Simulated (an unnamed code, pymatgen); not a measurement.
# Which functional gets the lattice constants of ThIr₂ right?

ThIr₂ (space group Fd3̄m, No. 227), with a = 7.642 Å, as measured (Journal of the Less-Common Metals 63, P25 (1979)). The cell and the atoms were relaxed at zero pressure with three functionals in the unnamed code.

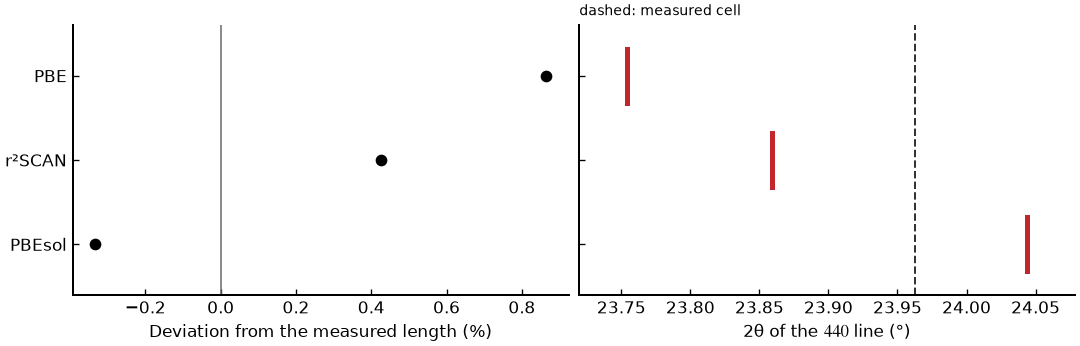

The volume deviates by −1.0 % with PBEsol, the smallest cell, to +2.6 % with PBE, the largest. In a powder pattern that matters: with Ag Kα radiation (0.5609 Å) the (440) line stands at 23.96° for the measured cell and between 23.75° and 24.04° for the computed ones, a smaller cell giving the larger angle. The computed cells leave out thermal expansion and zero-point motion, which usually make a real cell slightly larger; the temperature of the measurement isn't recorded.

| functional | a (Å) | volume (%) |
| --- | --- | --- |
| measured | 7.642 |  |
| PBEsol | 7.617 | −1.0 |
| r²SCAN | 7.675 | +1.3 |
| PBE | 7.708 | +2.6 |

Run times and hardware (ThIr2), all on 2 threads of Intel Xeon Platinum 8259CL at 2.50GHz (Skylake/Cascade Lake), shared host:

| program | run | level | atoms | k-mesh | cutoff | wall time |
| --- | --- | --- | --- | --- | --- | --- |
| pymatgen | X-ray powder pattern | – | – | – | – | 2.1 s |
| unnamed code | cell relaxation | PBEsol | 6 | 8×8×8 | 420 eV | 25 s |
| unnamed code | cell relaxation | r2SCAN | 6 | 8×8×8 | 500 eV | 53 s |
| unnamed code | cell relaxation | PBE | 6 | 8×8×8 | 420 eV | 28 s |
